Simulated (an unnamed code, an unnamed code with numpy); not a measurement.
# NaCl: Seebeck coefficient, 900 K against p-type doping, fitted and tested on a withheld row

System: NaCl, 1 Na and 1 Cl in the cell, space group Pm-3m. Cell as run: a = 3.447, b = 3.447, c = 3.447 Å, angles 90.0, 90.0, 90.0°, 2 atoms. From the study “Band extrema and thermoelectric coefficients of NaCl”.

Method: DFT PBEsol, scalar-relativistic, plane waves, norm-conserving pseudopotentials (unnamed code). Settings shared by all rows: cutoff 1197.3 eV. Semilocal functionals usually give gaps that are too small, and light masses that are too light along with them.

Boltzmann transport in rigid bands with a constant relaxation time, without phonon drag. Mean of the diagonal.

Computed values, one withheld:

```csv
p-type doping (cm⁻³),"Seebeck coefficient, 900 K (μV/K)"
1.000e17,1053.5
1.000e18,?
3.000e18,760.4
1.000e19,656.8
3.000e19,562.2
1.000e20,459.0
3.000e20,365.8
1.000e21,267.0
```

**Question.** Choose a law, fit it, and give the withheld Seebeck coefficient, 900 K (p-type doping = 1.000e18 cm⁻³).

**Law.** For a non-degenerate semiconductor the Seebeck coefficient moves by (k/e) ln 10 = 198 μV/K for each decade of carriers, a straight line in log10 n. Only rows with |S| over 200 μV/K (a picked bound, near the onset of degeneracy) and past any maximum of |S| are used. In symbols, S = c0 + c1 log10 n, with Seebeck coefficient, 900 K in μV/K.

**Fit.** Least squares on 7 rows: the means are 19.3473 for log10 n and 589.243 for the value; the sums about the means are Sxx = 10.8383 and Sxy = -2135.68. So c1 = Sxy/Sxx = -197.049 and c0 = 589.243 − c1 × 19.3473 = 4401.61.

```
p-type doping (cm⁻³)  log10 n  computed      fit  computed − fit
            1.000e17       17    1053.5  1051.78            1.72
            3.000e18   18.477     760.4   760.74           -0.34
            1.000e19       19     656.8   657.68           -0.88
            3.000e19   19.477     562.2   563.69           -1.49
            1.000e20       20     459.0   460.63           -1.63
            3.000e20   20.477     365.8   366.64           -0.84
            1.000e21       21     267.0   263.58            3.42
```

The slope is -197 μV/K a decade, 99 % of the non-degenerate 198.

**Prediction.** At p-type doping = 1.000e18 cm⁻³, log10 n = 18, so the law predicts 854.73 μV/K. The computed value is 855.1 μV/K, 0.37 above the prediction (under 0.1 % of it). The row lies between fitted rows, so this is an interpolation. The miss is smaller than the rms residual of the fit, 1.74.

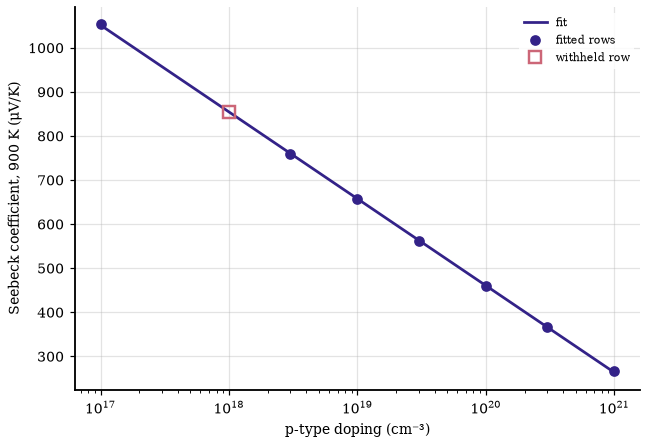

The rows, the fitted law and the withheld row.

Measured cost of this study's runs, whether or not they are used above (unnamed code, PBEsol, NaCl, 2 atoms, k-mesh 6×6×6, cutoff 1197.3 eV), all on 4 threads of Arm Neoverse V1, shared host:

| run | dense mesh | runs | wall time |
| --- | --- | --- | --- |
| SCF | – | 1 | 0.75 s |
| cell relaxation | – | 2 | 1.6 to 3.6 s each |
| SCF, dense-mesh levels and bands, from a saved state | 14×14×14 | 1 | 3.6 s |
| SCF and states at listed k-points, from a saved state | – | 1 | 3.1 s |

Each time is that of one step. Some steps read the files of earlier runs, which need not all be listed here.

[Launcher and loader lines and one remark on files are left out of these logs.]

[Logs are printed without paths, hosts, clocks, repeated set-up lines and the standing remarks that a program may print on its own settings, such as how far it seeks lower states.]

[Hosts, paths, dates, database ids (printed as entryN), source tags and the programs' standing remarks are cut or masked in the printed files.]
